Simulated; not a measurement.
**CH₃Al (triplet): wB97M-V, B2PLYP, RPA-PBE over vertical spin and charge gaps and displaced geometries, cc-pVDZ**

How well do these functionals follow the top wave-function level for CH₃Al (triplet) over vertical spin and charge gaps and displaced geometries?

The runs use an electronic-structure code, Gaussian basis; cc-pVDZ, all electrons in the functionals, frozen cores in the correlation of double hybrids and RPA.

Plan: wB97M-V, B2PLYP, RPA-PBE, at charge 0, triplet; charge 0, singlet; charge 0, quintet; charge 1, doublet; charge 1, quartet; displaced geometry v1; displaced geometry v2.

29 further runs of the same task are left out: 6 for a known fault of the program, 7 that didn't finish, 16 set aside as unsound or not needed. Runs told in other sessions of the task aren't counted.

### Step 1. What is computed

The geometry is a PBE0/def2-TZVP stationary point (not a proven minimum).

5 atoms, charge 0, spin multiplicity 3.

Atoms are counted from 1 here; the program's logs count them from 0.

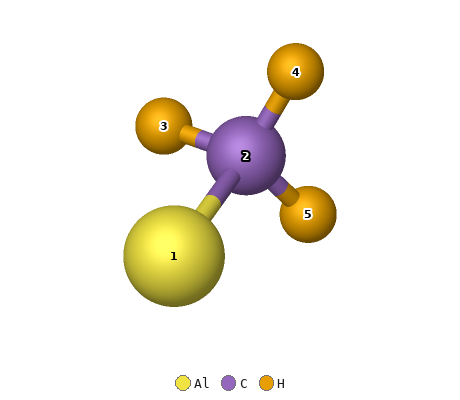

The geometry (aluminium yellow, carbon purple, hydrogen amber); atoms are numbered from 1 in the order of the file.

No dispersion term is added; wB97M-V holds VV10 nonlocal correlation.

The geometry shown and the zero of energy belong to the point charge 0, triplet. The yardstick, UCCSDT(Q), and other wave-function levels (R restricted, U unrestricted, valence and pair active spaces) come from earlier runs.

### Step 2. wB97M-V, charge 0, triplet

The input, in.yaml:

```yaml
crystal:
  periodic: [false, false, false]
  atoms:
    - {symbol: Al, position_ang: [0.000864, 0.000000, 0.741532]}
    - {symbol: C, position_ang: [0.005120, 0.000000, -1.259674]}
    - {symbol: H, position_ang: [-1.050665, -0.000005, -1.547975]}
    - {symbol: H, position_ang: [0.483252, 0.899581, -1.645861]}
    - {symbol: H, position_ang: [0.483261, -0.899577, -1.645861]}
basis:
  gaussian: {orbitals: cc-pVDZ}
magnetization: {spin_polarized: true, initial_magnetization: 2}
hamiltonian: {xc: {name: wB97M-V}}
output: {forces: true, orbitals: {seedname: orbitals}}
```

Started as:

```console
$ dft run in.yaml --threads 1 --pin off --events-out ev --progress --plain --max-ram 2393MiB
```

The log of the run, cut to the lines that bear on the results:

```text
Functional definition: wB97M-V
  name "wB97M-V"
  cite "Mardirossian & Head-Gordon, J. Chem. Phys. 144, 214110 (2016) doi:10.1063/1.4952647"
  cite "Becke, J. Chem. Phys. 107, 8554 (1997) doi:10.1063/1.475007"
  cite "Vydrov & Van Voorhis, J. Chem. Phys. 133, 244103 (2010) doi:10.1063/1.3521275"
  # Of w^i u^j: cxij and so on, Table III.
[...]
  gx(w, u) = 1 - cx + cx01*u + cx10*w
  gss(w, u) = css00 + css04*u^4 + css10*w + css20*w^2 + css43*w^4*u^3
  gos(w, u) = cos00 + cos10*w + (cos20 + cos21*u)*w^2 + (cos60 + cos61*u)*w^6
[...]
      + integral(e_c_pw_mod_opposite_spin*gos(b97_w_opposite, b97_u_opposite)) + vv10(b, c)
442 factors; integrals over basis functions are off by at most 1.0e-3 eV
165 factors; integrals over basis functions are off by at most 8.9e-6 eV
[...]
mean field -7678.45524994 eV, -282.1780257913 hartree, gradient 3.4e-8 eV, S^2 2.002610; 1 other end points of the search recorded, 0 dependent functions left out
[...]
reference -7678.45528411 eV, -282.1780270471 hartree; 12, 10 occupied and 35, 37 virtual orbitals, 442 factors
Total energy: -7678.45528411 eV, -282.1780270471 hartree
Atom 0 at     0.000864     0.000000     0.741532 Å, force    -0.010275    -0.000000     0.232929 eV/Å
Atom 1 at     0.005120     0.000000    -1.259674 Å, force     0.032079     0.000000     0.014449 eV/Å
Atom 2 at    -1.050665    -0.000005    -1.547975 Å, force    -0.263917    -0.000001    -0.052998 eV/Å
Atom 3 at     0.483252     0.899581    -1.645861 Å, force     0.121055     0.238057    -0.097190 eV/Å
Atom 4 at     0.483261    -0.899577    -1.645861 Å, force     0.121058    -0.238056    -0.097190 eV/Å
Dipole moment:     0.003356     0.000000    -0.131177 e Å
```

Run time: 19 s. Hardware: 1 thread of Arm Neoverse V1, shared host.

From the report: ⟨S²⟩ of the determinant 2.003 (pure triplet: 2.00).

### Step 3. wB97M-V, charge 0, singlet

Edit in.yaml of step 2 so:

```diff
@@ -10,3 +10,3 @@
   gaussian: {orbitals: cc-pVDZ}
-magnetization: {spin_polarized: true, initial_magnetization: 2}
+magnetization: {spin_polarized: true, initial_magnetization: 0}
 hamiltonian: {xc: {name: wB97M-V}}
```

Launched as before.

The log of the run, cut to the lines that bear on the results:

```text
Functional definition: wB97M-V
  name "wB97M-V"
  cite "Mardirossian & Head-Gordon, J. Chem. Phys. 144, 214110 (2016) doi:10.1063/1.4952647"
  cite "Becke, J. Chem. Phys. 107, 8554 (1997) doi:10.1063/1.475007"
  cite "Vydrov & Van Voorhis, J. Chem. Phys. 133, 244103 (2010) doi:10.1063/1.3521275"
  # Of w^i u^j: cxij and so on, Table III.
[...]
  gx(w, u) = 1 - cx + cx01*u + cx10*w
  gss(w, u) = css00 + css04*u^4 + css10*w + css20*w^2 + css43*w^4*u^3
  gos(w, u) = cos00 + cos10*w + (cos20 + cos21*u)*w^2 + (cos60 + cos61*u)*w^6
[...]
      + integral(e_c_pw_mod_opposite_spin*gos(b97_w_opposite, b97_u_opposite)) + vv10(b, c)
442 factors; integrals over basis functions are off by at most 1.0e-3 eV
165 factors; integrals over basis functions are off by at most 8.9e-6 eV
[...]
mean field -7680.70254709 eV, -282.2606124382 hartree, gradient 5.7e-5 eV, S^2 0.000000; 0 other end points of the search recorded, 0 dependent functions left out
[...]
reference -7680.70258139 eV, -282.2606136987 hartree; 11, 11 occupied and 36, 36 virtual orbitals, 442 factors
Total energy: -7680.70258139 eV, -282.2606136987 hartree
Atom 0 at     0.000864     0.000000     0.741532 Å, force     0.041722     0.000000     0.142287 eV/Å
Atom 1 at     0.005120     0.000000    -1.259674 Å, force    -0.143936    -0.000001     0.954584 eV/Å
Atom 2 at    -1.050665    -0.000005    -1.547975 Å, force    -0.343702    -0.000002    -0.349044 eV/Å
Atom 3 at     0.483252     0.899581    -1.645861 Å, force     0.222956     0.308513    -0.373914 eV/Å
Atom 4 at     0.483261    -0.899577    -1.645861 Å, force     0.222959    -0.308510    -0.373914 eV/Å
Dipole moment:     0.006376     0.000000    -0.126093 e Å
```

It took 7.5 s on 1 thread of Arm Neoverse V1, shared host.

From the report: ⟨S²⟩ of the determinant 0.000 (pure singlet: 0.00).

From charge 0, triplet: -216.8 kJ/mol.

### Step 4. wB97M-V, charge 0, quintet

Edit in.yaml of step 3 so:

```diff
@@ -10,3 +10,3 @@
   gaussian: {orbitals: cc-pVDZ}
-magnetization: {spin_polarized: true, initial_magnetization: 0}
+magnetization: {spin_polarized: true, initial_magnetization: 4}
 hamiltonian: {xc: {name: wB97M-V}}
```

Launched as before.

The log of the run, cut to the lines that bear on the results:

```text
Functional definition: wB97M-V
  name "wB97M-V"
  cite "Mardirossian & Head-Gordon, J. Chem. Phys. 144, 214110 (2016) doi:10.1063/1.4952647"
  cite "Becke, J. Chem. Phys. 107, 8554 (1997) doi:10.1063/1.475007"
  cite "Vydrov & Van Voorhis, J. Chem. Phys. 133, 244103 (2010) doi:10.1063/1.3521275"
  # Of w^i u^j: cxij and so on, Table III.
[...]
  gx(w, u) = 1 - cx + cx01*u + cx10*w
  gss(w, u) = css00 + css04*u^4 + css10*w + css20*w^2 + css43*w^4*u^3
  gos(w, u) = cos00 + cos10*w + (cos20 + cos21*u)*w^2 + (cos60 + cos61*u)*w^6
[...]
      + integral(e_c_pw_mod_opposite_spin*gos(b97_w_opposite, b97_u_opposite)) + vv10(b, c)
442 factors; integrals over basis functions are off by at most 1.0e-3 eV
165 factors; integrals over basis functions are off by at most 8.9e-6 eV
[...]
mean field -7672.69811640 eV, -281.9664550361 hartree, gradient 6.0e-5 eV, S^2 6.001705; 0 other end points of the search recorded, 0 dependent functions left out
[...]
reference -7672.69815186 eV, -281.9664563393 hartree; 13, 9 occupied and 34, 38 virtual orbitals, 442 factors
Total energy: -7672.69815186 eV, -281.9664563393 hartree
Atom 0 at     0.000864     0.000000     0.741532 Å, force    -0.045822    -0.000000     3.493237 eV/Å
Atom 1 at     0.005120     0.000000    -1.259674 Å, force    -0.333631    -0.000002    -5.514410 eV/Å
Atom 2 at    -1.050665    -0.000005    -1.547975 Å, force    -0.570718    -0.000003     0.812077 eV/Å
Atom 3 at     0.483252     0.899581    -1.645861 Å, force     0.475082     0.512822     0.604548 eV/Å
Atom 4 at     0.483261    -0.899577    -1.645861 Å, force     0.475087    -0.512817     0.604548 eV/Å
Dipole moment:    -0.019680    -0.000000    -0.895433 e Å
```

Run time: 8.5 s. Hardware: 1 thread of Arm Neoverse V1, shared host.

From the report: ⟨S²⟩ of the determinant 6.002 (pure quintet: 6.00).

From charge 0, triplet: +555.5 kJ/mol.

### Step 5. wB97M-V, charge 1, doublet

Edit in.yaml of step 4 so:

```diff
@@ -10,4 +10,5 @@
   gaussian: {orbitals: cc-pVDZ}
-magnetization: {spin_polarized: true, initial_magnetization: 4}
+total_charge: 1
+magnetization: {spin_polarized: true, initial_magnetization: 1}
 hamiltonian: {xc: {name: wB97M-V}}
-output: {forces: true, orbitals: {seedname: orbitals}}
+output: {orbitals: {seedname: orbitals}}
```

The command is unchanged.

The log of the run, cut to the lines that bear on the results:

```text
Functional definition: wB97M-V
  name "wB97M-V"
  cite "Mardirossian & Head-Gordon, J. Chem. Phys. 144, 214110 (2016) doi:10.1063/1.4952647"
  cite "Becke, J. Chem. Phys. 107, 8554 (1997) doi:10.1063/1.475007"
  cite "Vydrov & Van Voorhis, J. Chem. Phys. 133, 244103 (2010) doi:10.1063/1.3521275"
  # Of w^i u^j: cxij and so on, Table III.
[...]
  gx(w, u) = 1 - cx + cx01*u + cx10*w
  gss(w, u) = css00 + css04*u^4 + css10*w + css20*w^2 + css43*w^4*u^3
  gos(w, u) = cos00 + cos10*w + (cos20 + cos21*u)*w^2 + (cos60 + cos61*u)*w^6
[...]
      + integral(e_c_pw_mod_opposite_spin*gos(b97_w_opposite, b97_u_opposite)) + vv10(b, c)
442 factors; integrals over basis functions are off by at most 1.0e-3 eV
165 factors; integrals over basis functions are off by at most 8.9e-6 eV
[...]
mean field -7673.04049961 eV, -281.9790373868 hartree, gradient 6.4e-5 eV, S^2 0.756315; 0 other end points of the search recorded, 0 dependent functions left out
reference -7673.04053562 eV, -281.9790387103 hartree; 11, 10 occupied and 36, 37 virtual orbitals, 442 factors
Total energy: -7673.04053562 eV, -281.9790387103 hartree
```

Run time: 7.5 s. Hardware: 1 thread of Arm Neoverse V1, shared host.

From the report: ⟨S²⟩ of the determinant 0.756 (pure doublet: 0.75).

From charge 0, triplet: +522.4 kJ/mol.

### Step 6. wB97M-V, charge 1, quartet

Edit in.yaml of step 5 so:

```diff
@@ -11,3 +11,3 @@
 total_charge: 1
-magnetization: {spin_polarized: true, initial_magnetization: 1}
+magnetization: {spin_polarized: true, initial_magnetization: 3}
 hamiltonian: {xc: {name: wB97M-V}}
```

Same command.

The log of the run, cut to the lines that bear on the results:

```text
Functional definition: wB97M-V
  name "wB97M-V"
  cite "Mardirossian & Head-Gordon, J. Chem. Phys. 144, 214110 (2016) doi:10.1063/1.4952647"
  cite "Becke, J. Chem. Phys. 107, 8554 (1997) doi:10.1063/1.475007"
  cite "Vydrov & Van Voorhis, J. Chem. Phys. 133, 244103 (2010) doi:10.1063/1.3521275"
  # Of w^i u^j: cxij and so on, Table III.
[...]
  gx(w, u) = 1 - cx + cx01*u + cx10*w
  gss(w, u) = css00 + css04*u^4 + css10*w + css20*w^2 + css43*w^4*u^3
  gos(w, u) = cos00 + cos10*w + (cos20 + cos21*u)*w^2 + (cos60 + cos61*u)*w^6
[...]
      + integral(e_c_pw_mod_opposite_spin*gos(b97_w_opposite, b97_u_opposite)) + vv10(b, c)
442 factors; integrals over basis functions are off by at most 1.0e-3 eV
165 factors; integrals over basis functions are off by at most 8.9e-6 eV
[...]
mean field -7666.89874507 eV, -281.7533320705 hartree, gradient 7.1e-6 eV, S^2 3.751724; 1 other end points of the search recorded, 0 dependent functions left out
reference -7666.89878099 eV, -281.7533333909 hartree; 12, 9 occupied and 35, 38 virtual orbitals, 442 factors
Total energy: -7666.89878099 eV, -281.7533333909 hartree
```

Wall time 15 s (1 thread of Arm Neoverse V1, shared host).

From the report: ⟨S²⟩ of the determinant 3.752 (pure quartet: 3.75).

From charge 0, triplet: +1115.0 kJ/mol.

### Step 7. wB97M-V, displaced geometry v1

The input, in.yaml:

```yaml
crystal:
  periodic: [false, false, false]
  atoms:
    - {symbol: Al, position_ang: [0.003658, 0.004133, 0.748395]}
    - {symbol: C, position_ang: [0.007081, -0.012009, -1.263964]}
    - {symbol: H, position_ang: [-1.000740, 0.047296, -1.594878]}
    - {symbol: H, position_ang: [0.430400, 0.884069, -1.662961]}
    - {symbol: H, position_ang: [0.388025, -0.898910, -1.714451]}
basis:
  gaussian: {orbitals: cc-pVDZ}
magnetization: {spin_polarized: true, initial_magnetization: 2}
hamiltonian: {xc: {name: wB97M-V}}
output: {forces: true, orbitals: {seedname: orbitals}}
```

Launched as before.

The log of the run, cut to the lines that bear on the results:

```text
Functional definition: wB97M-V
  name "wB97M-V"
  cite "Mardirossian & Head-Gordon, J. Chem. Phys. 144, 214110 (2016) doi:10.1063/1.4952647"
  cite "Becke, J. Chem. Phys. 107, 8554 (1997) doi:10.1063/1.475007"
  cite "Vydrov & Van Voorhis, J. Chem. Phys. 133, 244103 (2010) doi:10.1063/1.3521275"
  # Of w^i u^j: cxij and so on, Table III.
[...]
  gx(w, u) = 1 - cx + cx01*u + cx10*w
  gss(w, u) = css00 + css04*u^4 + css10*w + css20*w^2 + css43*w^4*u^3
  gos(w, u) = cos00 + cos10*w + (cos20 + cos21*u)*w^2 + (cos60 + cos61*u)*w^6
[...]
      + integral(e_c_pw_mod_opposite_spin*gos(b97_w_opposite, b97_u_opposite)) + vv10(b, c)
441 factors; integrals over basis functions are off by at most 1.2e-3 eV
165 factors; integrals over basis functions are off by at most 1.0e-5 eV
[...]
mean field -7678.34213377 eV, -282.1738688490 hartree, gradient 9.2e-8 eV, S^2 2.002425; 2 other end points of the search recorded, 0 dependent functions left out
[...]
reference -7678.34216782 eV, -282.1738701000 hartree; 12, 10 occupied and 35, 37 virtual orbitals, 441 factors
Total energy: -7678.34216782 eV, -282.1738701000 hartree
Atom 0 at     0.003658     0.004133     0.748395 Å, force    -0.005501    -0.035019    -0.063262 eV/Å
Atom 1 at     0.007081    -0.012009    -1.263964 Å, force     0.021615     0.139304     0.733278 eV/Å
Atom 2 at    -1.000740     0.047296    -1.594878 Å, force    -1.719285     0.014479    -0.074468 eV/Å
Atom 3 at     0.430400     0.884069    -1.662961 Å, force     0.891054     0.846017    -0.280964 eV/Å
Atom 4 at     0.388025    -0.898910    -1.714451 Å, force     0.812117    -0.964782    -0.314585 eV/Å
Dipole moment:    -0.012078     0.007049    -0.118729 e Å
```

Run time: 24 s. Hardware: 1 thread of Arm Neoverse V1, shared host.

From the report: ⟨S²⟩ of the determinant 2.002 (pure triplet: 2.00).

From charge 0, triplet: +10.9 kJ/mol.

### Step 8. wB97M-V, displaced geometry v2

The input, in.yaml:

```yaml
crystal:
  periodic: [false, false, false]
  atoms:
    - {symbol: Al, position_ang: [0.052832, 0.002448, 0.739567]}
    - {symbol: C, position_ang: [-0.107787, 0.010822, -1.250045]}
    - {symbol: H, position_ang: [-1.086951, -0.021607, -1.546527]}
    - {symbol: H, position_ang: [0.530074, 0.822710, -1.626199]}
    - {symbol: H, position_ang: [0.427025, -0.995581, -1.729082]}
basis:
  gaussian: {orbitals: cc-pVDZ}
magnetization: {spin_polarized: true, initial_magnetization: 2}
hamiltonian: {xc: {name: wB97M-V}}
output: {forces: true, orbitals: {seedname: orbitals}}
```

Same command.

The log of the run, cut to the lines that bear on the results:

```text
Functional definition: wB97M-V
  name "wB97M-V"
  cite "Mardirossian & Head-Gordon, J. Chem. Phys. 144, 214110 (2016) doi:10.1063/1.4952647"
  cite "Becke, J. Chem. Phys. 107, 8554 (1997) doi:10.1063/1.475007"
  cite "Vydrov & Van Voorhis, J. Chem. Phys. 133, 244103 (2010) doi:10.1063/1.3521275"
  # Of w^i u^j: cxij and so on, Table III.
[...]
  gx(w, u) = 1 - cx + cx01*u + cx10*w
  gss(w, u) = css00 + css04*u^4 + css10*w + css20*w^2 + css43*w^4*u^3
  gos(w, u) = cos00 + cos10*w + (cos20 + cos21*u)*w^2 + (cos60 + cos61*u)*w^6
[...]
      + integral(e_c_pw_mod_opposite_spin*gos(b97_w_opposite, b97_u_opposite)) + vv10(b, c)
442 factors; integrals over basis functions are off by at most 1.1e-3 eV
165 factors; integrals over basis functions are off by at most 9.6e-6 eV
[...]
mean field -7678.07329705 eV, -282.1639892815 hartree, gradient 6.6e-8 eV, S^2 2.002511; 2 other end points of the search recorded, 0 dependent functions left out
[...]
reference -7678.07333169 eV, -282.1639905544 hartree; 12, 10 occupied and 35, 37 virtual orbitals, 442 factors
Total energy: -7678.07333169 eV, -282.1639905544 hartree
Atom 0 at     0.052832     0.002448     0.739567 Å, force     0.080529    -0.131625     0.221909 eV/Å
Atom 1 at    -0.107787     0.010822    -1.250045 Å, force     4.441083    -2.682093    -0.525937 eV/Å
Atom 2 at    -1.086951    -0.021607    -1.546527 Å, force    -2.878788     0.319436    -1.039230 eV/Å
Atom 3 at     0.530074     0.822710    -1.626199 Å, force    -0.398151     0.213682    -0.115186 eV/Å
Atom 4 at     0.427025    -0.995581    -1.729082 Å, force    -1.244673     2.280600     1.458445 eV/Å
Dipole moment:    -0.005717     0.008247    -0.128912 e Å
```

Wall time 23 s (1 thread of Arm Neoverse V1, shared host).

From the report: ⟨S²⟩ of the determinant 2.003 (pure triplet: 2.00).

From charge 0, triplet: +36.9 kJ/mol.

### Step 9. B2PLYP, charge 0, triplet

The input, in.yaml:

```yaml
crystal:
  periodic: [false, false, false]
  atoms:
    - {symbol: Al, position_ang: [0.000864, 0.000000, 0.741532]}
    - {symbol: C, position_ang: [0.005120, 0.000000, -1.259674]}
    - {symbol: H, position_ang: [-1.050665, -0.000005, -1.547975]}
    - {symbol: H, position_ang: [0.483252, 0.899581, -1.645861]}
    - {symbol: H, position_ang: [0.483261, -0.899577, -1.645861]}
basis:
  gaussian: {orbitals: cc-pVDZ}
magnetization: {spin_polarized: true, initial_magnetization: 2}
hamiltonian: {xc: {name: B2PLYP}}
correlation: {electrons: outside_noble_gas}
```

The command is unchanged.

The log of the run, cut to the lines that bear on the results:

```text
Functional definition: B2PLYP
  name "B2PLYP"
  cite "Grimme, J. Chem. Phys. 124, 034108 (2006) doi:10.1063/1.2148954"
  cite "Becke, Phys. Rev. A 38, 3098 (1988) doi:10.1103/PhysRevA.38.3098"
  cite "Lee, Yang & Parr, Phys. Rev. B 37, 785 (1988) doi:10.1103/PhysRevB.37.785"
[...]
442 factors; integrals over basis functions are off by at most 1.0e-3 eV
[...]
mean field -7673.62972383 eV, -282.0006909778 hartree, gradient 4.1e-6 eV, S^2 2.006484; 2 other end points of the search recorded, 0 dependent functions left out
6 core orbitals not correlated: weight in the atoms' cores, before any rotation towards them, 1.000 or more for the frozen orbitals, at most 0.000 for the correlated occupied ones
reference -7673.62985044 eV, -282.0006956307 hartree; 6, 4 occupied and 35, 37 virtual orbitals, 442 factors
second order -6.04839217 eV of doubles, -0.00000000 eV of singles
Total energy: -7675.26291633 eV, -282.0607096950 hartree
```

Wall time 3.6 s (1 thread of Arm Neoverse V1, shared host).

From the report: ⟨S²⟩ of the determinant 2.006 (pure triplet: 2.00).

### Step 10. B2PLYP, charge 0, singlet

Edit in.yaml of step 9 so:

```diff
@@ -10,3 +10,3 @@
   gaussian: {orbitals: cc-pVDZ}
-magnetization: {spin_polarized: true, initial_magnetization: 2}
+magnetization: {spin_polarized: true, initial_magnetization: 0}
 hamiltonian: {xc: {name: B2PLYP}}
```

Same command.

The log of the run, cut to the lines that bear on the results:

```text
Functional definition: B2PLYP
  name "B2PLYP"
  cite "Grimme, J. Chem. Phys. 124, 034108 (2006) doi:10.1063/1.2148954"
  cite "Becke, Phys. Rev. A 38, 3098 (1988) doi:10.1103/PhysRevA.38.3098"
  cite "Lee, Yang & Parr, Phys. Rev. B 37, 785 (1988) doi:10.1103/PhysRevB.37.785"
[...]
442 factors; integrals over basis functions are off by at most 1.0e-3 eV
[...]
mean field -7675.43925829 eV, -282.0671901427 hartree, gradient 2.4e-6 eV, S^2 0.000000; 4 other end points of the search recorded, 0 dependent functions left out
6 core orbitals not correlated: weight in the atoms' cores, before any rotation towards them, 1.000 or more for the frozen orbitals, at most 0.000 for the correlated occupied ones
reference -7675.43937754 eV, -282.0671945248 hartree; 5, 5 occupied and 36, 36 virtual orbitals, 442 factors
second order -6.64917463 eV of doubles, -0.00000000 eV of singles
Total energy: -7677.23465469 eV, -282.1331697432 hartree
```

It took 2.6 s on 1 thread of Arm Neoverse V1, shared host.

From the report: ⟨S²⟩ of the determinant 0.000 (pure singlet: 0.00).

From charge 0, triplet: -190.2 kJ/mol.

### Step 11. B2PLYP, charge 0, quintet

Edit in.yaml of step 10 so:

```diff
@@ -10,3 +10,3 @@
   gaussian: {orbitals: cc-pVDZ}
-magnetization: {spin_polarized: true, initial_magnetization: 0}
+magnetization: {spin_polarized: true, initial_magnetization: 4}
 hamiltonian: {xc: {name: B2PLYP}}
```

Launched as before.

The log of the run, cut to the lines that bear on the results:

```text
Functional definition: B2PLYP
  name "B2PLYP"
  cite "Grimme, J. Chem. Phys. 124, 034108 (2006) doi:10.1063/1.2148954"
  cite "Becke, Phys. Rev. A 38, 3098 (1988) doi:10.1103/PhysRevA.38.3098"
  cite "Lee, Yang & Parr, Phys. Rev. B 37, 785 (1988) doi:10.1103/PhysRevB.37.785"
[...]
442 factors; integrals over basis functions are off by at most 1.0e-3 eV
[...]
mean field -7668.49304011 eV, -281.8119213329 hartree, gradient 4.4e-6 eV, S^2 6.002974; 0 other end points of the search recorded, 0 dependent functions left out
6 core orbitals not correlated: weight in the atoms' cores, before any rotation towards them, 1.000 or more for the frozen orbitals, at most 0.000 for the correlated occupied ones
reference -7668.49318156 eV, -281.8119265309 hartree; 7, 3 occupied and 34, 38 virtual orbitals, 442 factors
second order -4.79020901 eV of doubles, -0.00000000 eV of singles
Total energy: -7669.78653799 eV, -281.8594565031 hartree
```

Wall time 1.9 s (1 thread of Arm Neoverse V1, shared host).

From the report: ⟨S²⟩ of the determinant 6.003 (pure quintet: 6.00).

From charge 0, triplet: +528.4 kJ/mol.

[end of part 1 of 2]
